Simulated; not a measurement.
# Lattice vibrations of Al₂O₃ along high-symmetry lines

Corundum (Al₂O₃) in the trigonal space group R3̄c; a = 4.779 Å and c = 13.036 Å. Frequencies computed with PBE+D3(BJ) by density-functional perturbation theory on 2 × 2 × 2 wavevectors (a plane-wave cutoff of 420 eV and 6 × 6 × 6 k-points), at the computed lattice constants. The density of states is smoothed a little.

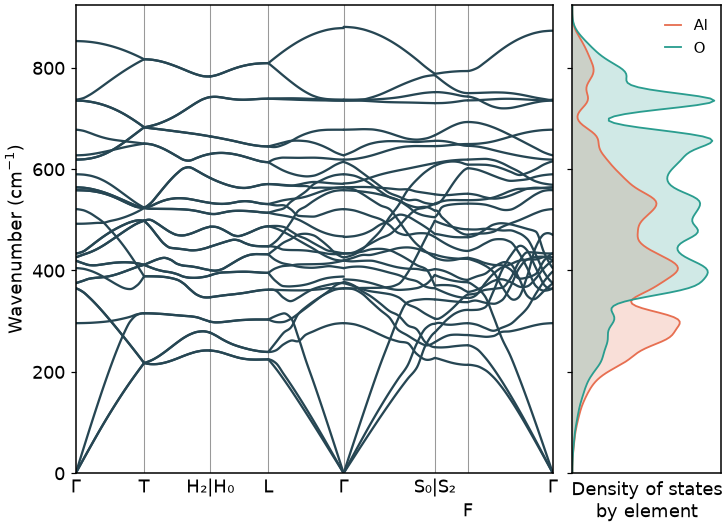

30 branches are drawn, three for each of the ten atoms of the primitive cell. The top of the dispersion is 881 cm⁻¹, reached at Γ. Along Γ–T, for example, the two lowest branches coincide: they are the transverse acoustic pair, which reaches 217 cm⁻¹ at T. The zero-point energy comes to 91 meV per atom. The LO–TO splitting is included. It puts the highest mode at Γ, approached from S₀, at 881 cm⁻¹; without it all modes there would lie at 737 cm⁻¹ or below. The splitting depends on the direction from which Γ is reached, so some branches jump there.

Run time: 5.7 min on 4 threads of Intel Xeon at 2.50GHz (Skylake/Cascade Lake), shared host (DFPT phonons, PBE+D3(BJ), Al2O3, 10 atoms, k-mesh 6×6×6, cutoff 420 eV, q-mesh 2×2×2).
